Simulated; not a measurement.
# Direct or indirect: NaH (Fm-3m)

```
CELL_PARAMETERS angstrom
0.00000 2.44000 2.44000
2.44000 0.00000 2.44000
2.44000 2.44000 0.00000
ATOMIC_POSITIONS crystal
Na 0.00000 0.00000 0.00000
H 0.50000 0.50000 0.50000
```

Method: PBE, independent particles, without spin-orbit coupling, line width 0.1 eV (Gaussian). The band structure gives a fundamental gap of 3.71 eV. The spectrum of vertical transitions near the edge:

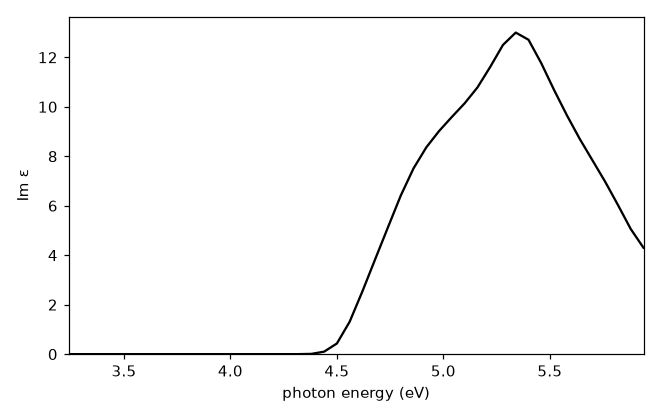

Is the gap direct or indirect, and about where do vertical transitions set in?

Indirect, by the band path, whose least direct gap is 4.56 eV. The curves fit this: they stay near zero above 3.71 eV and rise only from about 4.6 eV, though a forbidden direct transition would look alike. Lines are broadened by 0.1 eV, which spreads the edge, and phonons, which would give weak absorption from the fundamental gap up, are left out.

Measured cost of the runs behind these results (PBE, NaH, 2 atoms, k-mesh 8×8×8, cutoff 420 eV), all on 2 threads of Arm Neoverse V1, shared host:

| run | dense mesh | wall time |
| --- | --- | --- |
| SCF and bands | – | 0.81 s |
| SCF and optical response | 11×11×11 | 6.8 s |

[Logs are printed without paths, hosts, clocks, repeated set-up lines and the standing remarks that a program may print on its own settings, such as how far it seeks lower states.]
